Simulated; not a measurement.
# Relaxation around an F vacancy in RaF₂

An F vacancy in RaF₂, a crystal with space group Fm3̄m: charge state −1, in a supercell of 47 atoms. The atoms were relaxed with PBEsol.

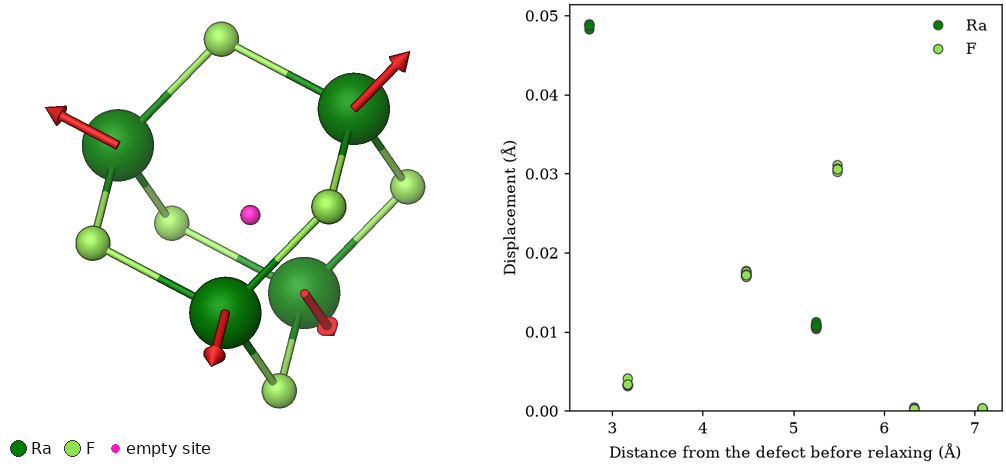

Left: the surroundings of the defect before relaxing, with arrows 31 times as long as the displacements. Right: how far each atom moves.

The nearest neighbours of the empty site are four Ra. Their distance from it grows from 2.74 to 2.79 Å on average. The largest displacement is 0.05 Å; beyond 5.5 Å, half the shortest distance between a defect and its periodic image, no atom moves by more than 0.01 Å.

The run (relaxation of atoms, PBEsol, Ra16F31, 47 atoms, charge -1, k-mesh 1×1×1, cutoff 420 eV) took 48 s on 4 threads of Arm Neoverse V1, shared host.
